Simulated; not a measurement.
**Molecular dynamics of CH₇BO₂Si (part 1 of 3)**

System: CH₇BO₂Si.
Method: RKS PBE/6-31G*.

The geometry comes from this level: PBE0-D4/def2-TZVP. Figures and captions count atoms from 1; the log counts them from 0 in places.

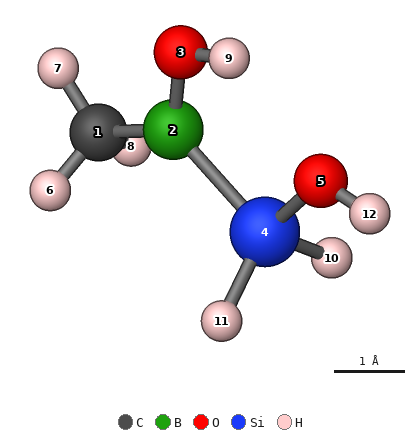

*The starting structure (ball-and-stick view, seen at a tilt; atoms are numbered from 1 in the order of the input).*

Results in brief

- outcome: finished
- mean temperature over the second half: 352 K
- trajectory: 50 steps, 50 fs
- ensemble: nvt_langevin
- temperature in the input: 500 K
- time step: 1 fs
- potential energy (last step): −13788.8838 eV
- SCF solution under orbital rotations (last step): stable
- largest force (length of the vector) (last step): 2.022 eV/Å
- dipole moment (last step): 1.46 D
- hardware: 4 threads of Arm Neoverse V1, 23 GiB of memory available, shared host
- wall time: 50 s (CPU time 3.1 min)
- peak memory: 0.48 GiB

Notes

So short a trajectory is not equilibrated. The logged temperature at the start can lie below the typed one, since it is counted over all degrees of freedom.

Input file
```yaml
crystal:
  periodic: [false, false, false]
  atoms:
    - {symbol: C, position_ang: [-1.857194, 0.729546, -0.213603]}
    - {symbol: B, position_ang: [-0.371557, 0.315201, -0.458194]}
    - {symbol: O, position_ang: [0.210528, 0.605137, -1.647858]}
    - {symbol: Si, position_ang: [0.859002, -0.648596, 0.845156]}
    - {symbol: O, position_ang: [2.247651, -0.745426, -0.077797]}
    - {symbol: H, position_ang: [-1.930401, 1.397890, 0.651927]}
    - {symbol: H, position_ang: [-2.305896, 1.227333, -1.076313]}
    - {symbol: H, position_ang: [-2.465347, -0.145553, 0.041382]}
    - {symbol: H, position_ang: [1.127968, 0.304960, -1.687358]}
    - {symbol: H, position_ang: [0.406064, -2.014455, 1.249487]}
    - {symbol: H, position_ang: [1.130212, 0.084543, 2.119158]}
    - {symbol: H, position_ang: [3.025971, -1.165680, 0.288013]}
basis:
  gaussian: {orbitals: "6-31G*"}
hamiltonian: {xc: {name: PBE}}
md: {timestep: 1 fs, n_steps: 50, ensemble: nvt_langevin, temperature: 500, initial_velocities: maxwell_boltzmann, friction: 0.01, seed: 814}
```

Command:
```bash
dft run in.yaml --threads 4 --pin off --events-out ev --progress --plain --max-ram 10444MiB
```

What the program printed
```
Functional definition: PBE
  name "PBE"
  cite "Perdew, Burke & Ernzerhof, Phys. Rev. Lett. 77, 3865 (1996) doi:10.1103/PhysRevLett.77.3865"
  parent pbe
  parameter kappa = 0.804
  parameter beta = 0.06672455060314922
  exchange = pbe_x(kappa = kappa, mu = beta*pi^2/3)
  correlation = pbe_c(beta = beta)
1100 factors; their error is unknown
mean field evaluation 1: about -13776.9298 eV, gradient 8.1e1 eV
mean field evaluation 2: about -13737.5052 eV, gradient 1.6e2 eV
mean field evaluation 4: about -13789.1077 eV, gradient 9.7e0 eV
mean field evaluation 8: about -13789.3132 eV, gradient 2.3e-1 eV
mean field evaluation 16: about -13789.2326 eV, gradient 1.3e-3 eV
mean field -13789.23261187 eV, -506.7449518087 hartree, gradient 6.5e-5 eV, S^2 0.000000; 0 other end points of the search recorded, 0 dependent functions left out
the calculation of the forces begins
reference -13789.23264442 eV, -506.7449530050 hartree; 24, 24 occupied and 69, 69 virtual orbitals, 1100 factors
md step     0: t =     0.00 fs  T =   458.3 K  F+E_penalty+E_count = -13789.23261187 eV  E_kin = 0.710930 eV  (29 SCF iters)
these checks for a lower state are left out or cut short: starts, cluster_reference, orbital_swaps, neighbouring_geometries, increment
1100 factors; their error is unknown
mean field -13789.20049465 eV, -506.7437715227 hartree, gradient 1.5e-5 eV, S^2 0.000000; 0 other end points of the search recorded, 0 dependent functions left out
the calculation of the forces begins
reference -13789.20052725 eV, -506.7437727206 hartree; 24, 24 occupied and 69, 69 virtual orbitals, 1100 factors
md step     1: t =     1.00 fs  T =   450.0 K  F+E_penalty+E_count = -13789.20049465 eV  E_kin = 0.697968 eV  (30 SCF iters)
[... from here on the SCF iterations and repeated set-up lines of each step are left out, up to the last step ...]
md step     2: t =     2.00 fs  T =   352.1 K  F+E_penalty+E_count = -13789.10109190 eV  E_kin = 0.546169 eV  (31 SCF iters)
md step     3: t =     3.00 fs  T =   318.8 K  F+E_penalty+E_count = -13789.02246555 eV  E_kin = 0.494450 eV  (30 SCF iters)
md step     4: t =     4.00 fs  T =   326.1 K  F+E_penalty+E_count = -13789.01536774 eV  E_kin = 0.505839 eV  (31 SCF iters)
md step     5: t =     5.00 fs  T =   352.1 K  F+E_penalty+E_count = -13789.03728498 eV  E_kin = 0.546222 eV  (31 SCF iters)
md step     6: t =     6.00 fs  T =   318.4 K  F+E_penalty+E_count = -13789.02751650 eV  E_kin = 0.493867 eV  (31 SCF iters)
md step     7: t =     7.00 fs  T =   324.0 K  F+E_penalty+E_count = -13788.97330976 eV  E_kin = 0.502522 eV  (31 SCF iters)
md step     8: t =     8.00 fs  T =   282.7 K  F+E_penalty+E_count = -13788.90847818 eV  E_kin = 0.438466 eV  (30 SCF iters)
md step     9: t =     9.00 fs  T =   243.8 K  F+E_penalty+E_count = -13788.86674520 eV  E_kin = 0.378181 eV  (32 SCF iters)
md step    10: t =    10.00 fs  T =   244.2 K  F+E_penalty+E_count = -13788.85836687 eV  E_kin = 0.378725 eV  (32 SCF iters)
md step    11: t =    11.00 fs  T =   245.8 K  F+E_penalty+E_count = -13788.87746851 eV  E_kin = 0.381210 eV  (32 SCF iters)
md step    12: t =    12.00 fs  T =   259.9 K  F+E_penalty+E_count = -13788.90856329 eV  E_kin = 0.403125 eV  (32 SCF iters)
md step    13: t =    13.00 fs  T =   265.6 K  F+E_penalty+E_count = -13788.95170928 eV  E_kin = 0.412035 eV  (31 SCF iters)
md step    14: t =    14.00 fs  T =   278.2 K  F+E_penalty+E_count = -13789.00935152 eV  E_kin = 0.431504 eV  (31 SCF iters)
md step    15: t =    15.00 fs  T =   323.1 K  F+E_penalty+E_count = -13789.05079297 eV  E_kin = 0.501209 eV  (31 SCF iters)
md step    16: t =    16.00 fs  T =   306.4 K  F+E_penalty+E_count = -13789.04350507 eV  E_kin = 0.475231 eV  (30 SCF iters)
md step    17: t =    17.00 fs  T =   256.0 K  F+E_penalty+E_count = -13789.01089904 eV  E_kin = 0.397112 eV  (30 SCF iters)
md step    18: t =    18.00 fs  T =   256.9 K  F+E_penalty+E_count = -13789.00132732 eV  E_kin = 0.398415 eV  (29 SCF iters)
md step    19: t =    19.00 fs  T =   269.0 K  F+E_penalty+E_count = -13789.01744150 eV  E_kin = 0.417204 eV  (30 SCF iters)
md step    20: t =    20.00 fs  T =   307.0 K  F+E_penalty+E_count = -13789.03267240 eV  E_kin = 0.476123 eV  (31 SCF iters)
md step    21: t =    21.00 fs  T =   327.4 K  F+E_penalty+E_count = -13789.05231663 eV  E_kin = 0.507850 eV  (31 SCF iters)
md step    22: t =    22.00 fs  T =   348.4 K  F+E_penalty+E_count = -13789.08914853 eV  E_kin = 0.540420 eV  (31 SCF iters)
md step    23: t =    23.00 fs  T =   397.0 K  F+E_penalty+E_count = -13789.11868189 eV  E_kin = 0.615776 eV  (31 SCF iters)
md step    24: t =    24.00 fs  T =   397.0 K  F+E_penalty+E_count = -13789.09004638 eV  E_kin = 0.615725 eV  (31 SCF iters)
md step    25: t =    25.00 fs  T =   340.6 K  F+E_penalty+E_count = -13789.00717817 eV  E_kin = 0.528315 eV  (31 SCF iters)
md step    26: t =    26.00 fs  T =   293.2 K  F+E_penalty+E_count = -13788.94012790 eV  E_kin = 0.454782 eV  (31 SCF iters)
md step    27: t =    27.00 fs  T =   286.3 K  F+E_penalty+E_count = -13788.91091339 eV  E_kin = 0.444125 eV  (31 SCF iters)
md step    28: t =    28.00 fs  T =   294.0 K  F+E_penalty+E_count = -13788.89166564 eV  E_kin = 0.455982 eV  (31 SCF iters)
md step    29: t =    29.00 fs  T =   318.9 K  F+E_penalty+E_count = -13788.87900868 eV  E_kin = 0.494689 eV  (31 SCF iters)
md step    30: t =    30.00 fs  T =   330.9 K  F+E_penalty+E_count = -13788.88940658 eV  E_kin = 0.513311 eV  (31 SCF iters)
md step    31: t =    31.00 fs  T =   369.8 K  F+E_penalty+E_count = -13788.92768086 eV  E_kin = 0.573642 eV  (31 SCF iters)
md step    32: t =    32.00 fs  T =   386.1 K  F+E_penalty+E_count = -13788.95723875 eV  E_kin = 0.598904 eV  (29 SCF iters)
md step    33: t =    33.00 fs  T =   378.8 K  F+E_penalty+E_count = -13788.92157814 eV  E_kin = 0.587537 eV  (30 SCF iters)
md step    34: t =    34.00 fs  T =   331.0 K  F+E_penalty+E_count = -13788.84158820 eV  E_kin = 0.513482 eV  (30 SCF iters)
md step    35: t =    35.00 fs  T =   290.4 K  F+E_penalty+E_count = -13788.81214433 eV  E_kin = 0.450383 eV  (30 SCF iters)
md step    36: t =    36.00 fs  T =   331.9 K  F+E_penalty+E_count = -13788.87431814 eV  E_kin = 0.514874 eV  (30 SCF iters)
md step    37: t =    37.00 fs  T =   385.1 K  F+E_penalty+E_count = -13788.94059965 eV  E_kin = 0.597299 eV  (30 SCF iters)
md step    38: t =    38.00 fs  T =   392.1 K  F+E_penalty+E_count = -13788.95532684 eV  E_kin = 0.608149 eV  (30 SCF iters)
md step    39: t =    39.00 fs  T =   377.6 K  F+E_penalty+E_count = -13788.93570566 eV  E_kin = 0.585682 eV  (30 SCF iters)
md step    40: t =    40.00 fs  T =   363.7 K  F+E_penalty+E_count = -13788.91058694 eV  E_kin = 0.564160 eV  (30 SCF iters)
md step    41: t =    41.00 fs  T =   350.1 K  F+E_penalty+E_count = -13788.88034275 eV  E_kin = 0.543092 eV  (31 SCF iters)
md step    42: t =    42.00 fs  T =   338.5 K  F+E_penalty+E_count = -13788.82534154 eV  E_kin = 0.525042 eV  (31 SCF iters)
md step    43: t =    43.00 fs  T =   327.6 K  F+E_penalty+E_count = -13788.77537979 eV  E_kin = 0.508213 eV  (30 SCF iters)
md step    44: t =    44.00 fs  T =   342.4 K  F+E_penalty+E_count = -13788.79298021 eV  E_kin = 0.531047 eV  (31 SCF iters)
md step    45: t =    45.00 fs  T =   389.6 K  F+E_penalty+E_count = -13788.85581355 eV  E_kin = 0.604246 eV  (30 SCF iters)
md step    46: t =    46.00 fs  T =   392.8 K  F+E_penalty+E_count = -13788.88859891 eV  E_kin = 0.609239 eV  (30 SCF iters)
md step    47: t =    47.00 fs  T =   377.3 K  F+E_penalty+E_count = -13788.87860825 eV  E_kin = 0.585292 eV  (30 SCF iters)
md step    48: t =    48.00 fs  T =   358.7 K  F+E_penalty+E_count = -13788.87391635 eV  E_kin = 0.556320 eV  (31 SCF iters)
md step    49: t =    49.00 fs  T =   382.0 K  F+E_penalty+E_count = -13788.89210261 eV  E_kin = 0.592557 eV  (30 SCF iters)
these checks for a lower state are left out or cut short: starts, cluster_reference, orbital_swaps, neighbouring_geometries, increment
1100 factors; their error is unknown
mean field -13788.88374824 eV, -506.7321313069 hartree, gradient 1.6e-5 eV, S^2 0.000000; 0 other end points of the search recorded, 0 dependent functions left out
the calculation of the forces begins
reference -13788.88378135 eV, -506.7321325234 hartree; 24, 24 occupied and 69, 69 virtual orbitals, 1100 factors
1100 factors; their error is unknown
mean field evaluation 416: about -13788.7076 eV, gradient 1.1e1 eV
mean field -13788.88374824 eV, -506.7321313069 hartree, gradient 1.8e-5 eV, S^2 0.000000; 1 other end points of the search recorded, 0 dependent functions left out
the calculation of the forces begins
reference -13788.88378135 eV, -506.7321325234 hartree; 24, 24 occupied and 69, 69 virtual orbitals, 1100 factors
md step    50: t =    50.00 fs  T =   414.4 K  F+E_penalty+E_count = -13788.88374824 eV  E_kin = 0.642811 eV  (30 SCF iters)
```

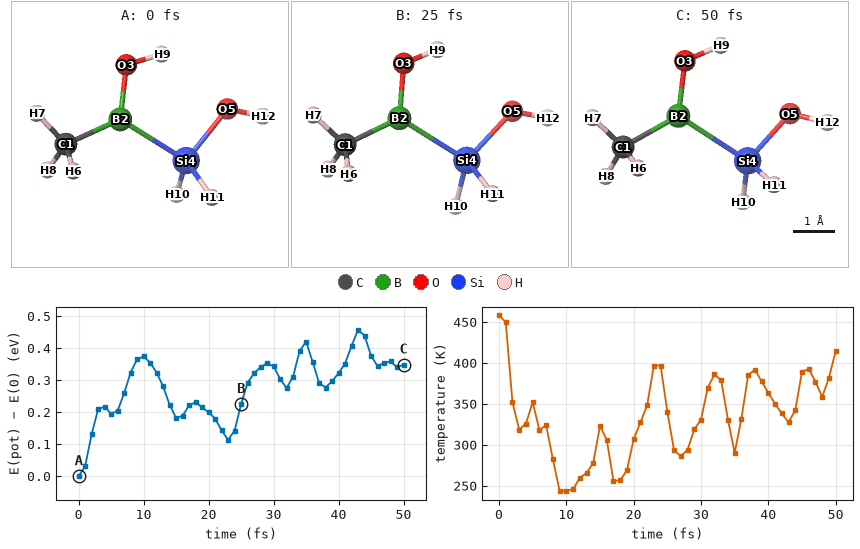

*Frames of the molecular dynamics (ball-and-stick, seen at a tilt) above the curves, on which the letters mark them.*

The trajectory kept here has 51 frames over 50 fs. The temperature starts at 458 K, ranges from 244 to 458 K and averages 352 K over the second half. The potential energy ends 0.349 eV above its first value. After an unweighted best fit of the last frame on the first, the root-mean-square displacement is 0.21 Å, and O5 has moved furthest (0.38 Å).

```
Total energy: -13788.88378135 eV, -506.7321325234 hartree
Atom 0 at    -2.047713     0.144176    -0.094145 Å, force     1.534288     0.563130    -0.082159 eV/Å
Atom 1 at    -0.464681     0.145208    -0.494648 Å, force     0.085524    -0.689540     0.692534 eV/Å
Atom 2 at     0.021752     0.852944    -1.569717 Å, force    -0.276581     0.007016     0.074732 eV/Å
Atom 3 at     0.979248    -0.756772     0.793164 Å, force    -0.517767    -0.453153    -1.901265 eV/Å
Atom 4 at     2.405919    -0.774232    -0.121729 Å, force    -0.090527     0.316275    -0.569507 eV/Å
Atom 5 at    -2.019177     0.802037     0.826580 Å, force    -0.415086    -0.605834    -0.344100 eV/Å
Atom 6 at    -2.631315     0.672197    -0.852512 Å, force    -0.361303     0.094696    -0.190235 eV/Å
Atom 7 at    -2.502741    -0.849183     0.128192 Å, force     0.321186     0.453243     0.093795 eV/Å
Atom 8 at     1.002535     0.862114    -1.706638 Å, force    -0.450608    -0.353254     0.451269 eV/Å
Atom 9 at     0.817030    -2.182237     1.224404 Å, force    -0.445639    -0.069768     0.299442 eV/Å
Atom 10 at     1.209263     0.082502     1.939622 Å, force     0.066640     0.712131     1.278182 eV/Å
Atom 11 at     3.178634    -0.630298     0.436665 Å, force     0.549873     0.025058     0.197311 eV/Å
Dipole moment:     0.201312     0.152579     0.167773 e Å
```

Trajectory as extended XYZ (Å, eV, eV/Å), 51 frames, from step=0 to step=50
```
12
Properties=species:S:1:pos:R:3:forces:R:3 step=0 time_fs=0.0 energy=-13789.23261 temperature=458.3
C    -1.8572    0.7295   -0.2136    0.0986  -0.0228  -0.0240
B    -0.3716    0.3152   -0.4582    0.0523  -0.1772   0.3812
O     0.2105    0.6051   -1.6479   -0.5784   0.4288  -0.5557
Si    0.8590   -0.6486    0.8452   -0.5055   0.0639   0.2675
O     2.2477   -0.7454   -0.0778    0.0380   0.3922  -0.9774
H    -1.9304    1.3979    0.6519   -0.0416   0.2201   0.2750
H    -2.3059    1.2273   -1.0763   -0.1643   0.1701  -0.2849
H    -2.4653   -0.1456    0.0414   -0.2123  -0.2743   0.0793
H     1.1280    0.3050   -1.6874    0.8010  -0.3103   0.0819
H     0.4061   -2.0145    1.2495   -0.1390  -0.2556   0.1214
H     1.1302    0.0845    2.1192   -0.0031   0.1370   0.2842
H     3.0260   -1.1657    0.2880    0.6545  -0.3717   0.3515
12
Properties=species:S:1:pos:R:3:forces:R:3 step=1 time_fs=1.0 energy=-13789.20049 temperature=450.0
C    -1.8545    0.7204   -0.2147   -0.4270  -0.5764   0.2919
B    -0.3699    0.3215   -0.4541   -0.0148  -0.3871   0.4089
O     0.1990    0.6119   -1.6463    0.6158   0.1652  -0.6579
Si    0.8613   -0.6494    0.8417   -0.6655  -0.1499  -0.2305
O     2.2506   -0.7453   -0.0742    0.8913  -0.0215  -0.7041
H    -1.9304    1.3913    0.6465   -0.0700   0.2112   0.3752
H    -2.3077    1.2216   -1.0646   -0.2179   0.2719  -0.5164
H    -2.4899   -0.1666    0.0354    0.2699   0.2838  -0.0333
H     1.1459    0.3247   -1.6707   -0.2258  -0.0030   0.0522
H     0.4405   -2.0206    1.2483   -0.2205  -0.2940   0.1551
H     1.1345    0.0859    2.0703    0.0903   0.4598   0.9180
H     3.0168   -1.1951    0.3277   -0.0260   0.0399  -0.0591
12
Properties=species:S:1:pos:R:3:forces:R:3 step=2 time_fs=2.0 energy=-13789.10109 temperature=352.1
C    -1.8520    0.7104   -0.2153   -0.8736  -0.7391   0.4761
B    -0.3685    0.3272   -0.4494   -0.0544  -0.5614   0.3739
O     0.1885    0.6190   -1.6455    1.5301  -0.0125  -0.6428
Si    0.8634   -0.6510    0.8388   -0.8099  -0.4095  -0.6377
O     2.2535   -0.7453   -0.0711    1.7177  -0.4949  -0.3509
H    -1.9324    1.3856    0.6444   -0.0810   0.1385   0.3767
H    -2.3090    1.2195   -1.0576   -0.1976   0.2718  -0.5787
H    -2.5085   -0.1828    0.0290    0.5775   0.6046  -0.0879
H     1.1606    0.3431   -1.6526   -0.9970   0.1990  -0.0250
H     0.4732   -2.0321    1.2473   -0.2745  -0.2505   0.1725
H     1.1409    0.0904    2.0301    0.1683   0.7430   1.4579
H     3.0112   -1.2230    0.3674   -0.7056   0.5109  -0.5341
12
Properties=species:S:1:pos:R:3:forces:R:3 step=3 time_fs=3.0 energy=-13789.02247 temperature=318.8
C    -1.8506    0.6986   -0.2153   -1.2254  -0.5178   0.4886
B    -0.3671    0.3316   -0.4447   -0.1068  -0.6904   0.3047
O     0.1793    0.6255   -1.6447    1.8862  -0.0338  -0.5655
Si    0.8654   -0.6532    0.8358   -0.8896  -0.6023  -0.7382
O     2.2572   -0.7460   -0.0685    2.1432  -0.7910  -0.1084
H    -1.9364    1.3799    0.6456   -0.0768   0.0046   0.3003
H    -2.3121    1.2227   -1.0543   -0.0805   0.1485  -0.4548
H    -2.5201   -0.1941    0.0195    0.7020   0.7012  -0.0822
H     1.1628    0.3640   -1.6361   -1.2285   0.2380  -0.1293
H     0.5009   -2.0491    1.2480   -0.2896  -0.0957   0.1576
H     1.1490    0.1014    2.0055    0.1834   0.8445   1.6809
H     3.0003   -1.2450    0.4024   -1.0175   0.7942  -0.8537
12
Properties=species:S:1:pos:R:3:forces:R:3 step=4 time_fs=4.0 energy=-13789.01537 temperature=326.1
C    -1.8510    0.6856   -0.2156   -1.4074  -0.0777   0.4113
B    -0.3660    0.3351   -0.4401   -0.1999  -0.7736   0.2054
O     0.1714    0.6314   -1.6443    1.7207   0.0767  -0.4447
Si    0.8671   -0.6557    0.8324   -0.8855  -0.6469  -0.4696
O     2.2618   -0.7478   -0.0655    2.0729  -0.8038  -0.0884
H    -1.9412    1.3726    0.6476   -0.0690  -0.1365   0.2115
H    -2.3176    1.2275   -1.0519    0.0689  -0.0159  -0.2801
H    -2.5243   -0.2008    0.0075    0.6563   0.5978  -0.0232
H     1.1517    0.3911   -1.6187   -0.9417   0.1403  -0.2509
H     0.5238   -2.0703    1.2529   -0.2753   0.1495   0.1070
H     1.1586    0.1195    1.9983    0.1166   0.7115   1.5245
H     2.9783   -1.2587    0.4294   -0.8567   0.7786  -0.9030
12
Properties=species:S:1:pos:R:3:forces:R:3 step=5 time_fs=5.0 energy=-13789.03729 temperature=352.1
C    -1.8533    0.6718   -0.2152   -1.3397   0.4676   0.2241
B    -0.3650    0.3374   -0.4357   -0.3358  -0.8221   0.0926
O     0.1648    0.6370   -1.6440    1.2275   0.2419  -0.3024
Si    0.8686   -0.6589    0.8293   -0.7983  -0.4967   0.0518
O     2.2670   -0.7497   -0.0622    1.6311  -0.5738  -0.2856
H    -1.9448    1.3624    0.6488   -0.0747  -0.2145   0.1802
H    -2.3217    1.2307   -1.0512    0.2013  -0.1783  -0.1029
H    -2.5213   -0.2032   -0.0044    0.4394   0.3010   0.0751
H     1.1342    0.4213   -1.6003   -0.3364  -0.0173  -0.3632
H     0.5443   -2.0924    1.2609   -0.2532   0.4032   0.0463
H     1.1706    0.1458    2.0051   -0.0178   0.3850   1.0814
H     2.9475   -1.2669    0.4479   -0.3434   0.5039  -0.6975
12
Properties=species:S:1:pos:R:3:forces:R:3 step=6 time_fs=6.0 energy=-13789.02752 temperature=318.4
C    -1.8577    0.6584   -0.2135   -1.0661   1.0012  -0.0121
B    -0.3647    0.3382   -0.4319   -0.4760  -0.8447  -0.0175
O     0.1597    0.6426   -1.6434    0.5889   0.4063  -0.1812
Si    0.8699   -0.6629    0.8264   -0.6518  -0.1560   0.6819
O     2.2725   -0.7508   -0.0589    1.0170  -0.1978  -0.6245
H    -1.9477    1.3501    0.6496   -0.0916  -0.2331   0.2183
H    -2.3250    1.2331   -1.0483    0.2865  -0.3042   0.0164
H    -2.5160   -0.2043   -0.0152    0.1293  -0.0971   0.1886
H     1.1172    0.4526   -1.5869    0.3683  -0.1755  -0.4219
H     0.5619   -2.1088    1.2712   -0.2394   0.5772  -0.0049
H     1.1838    0.1776    2.0251   -0.1872  -0.0488   0.4818
H     2.9147   -1.2734    0.4593    0.3223   0.0726  -0.3250
12
Properties=species:S:1:pos:R:3:forces:R:3 step=7 time_fs=7.0 energy=-13788.97331 temperature=324.0
C    -1.8641    0.6459   -0.2113   -0.6142   1.4388  -0.0754
B    -0.3649    0.3367   -0.4285   -0.5993  -0.8127  -0.1529
O     0.1552    0.6480   -1.6438    0.0390   0.5058  -0.0325
Si    0.8710   -0.6673    0.8237   -0.4878   0.2613   1.2459
O     2.2781   -0.7512   -0.0558    0.5014   0.1414  -0.9256
H    -1.9533    1.3378    0.6534   -0.0991  -0.2824   0.2146
H    -2.3245    1.2321   -1.0415    0.2645  -0.3349  -0.0100
H    -2.5077   -0.2098   -0.0238   -0.2079  -0.4919   0.2861
H     1.1055    0.4853   -1.5788    0.9203  -0.2845  -0.4420
H     0.5767   -2.1158    1.2831   -0.2402   0.6351  -0.0379
H     1.1960    0.2086    2.0536   -0.3426  -0.4555  -0.0929
H     2.8884   -1.2796    0.4685    0.8659  -0.3203   0.0227
```
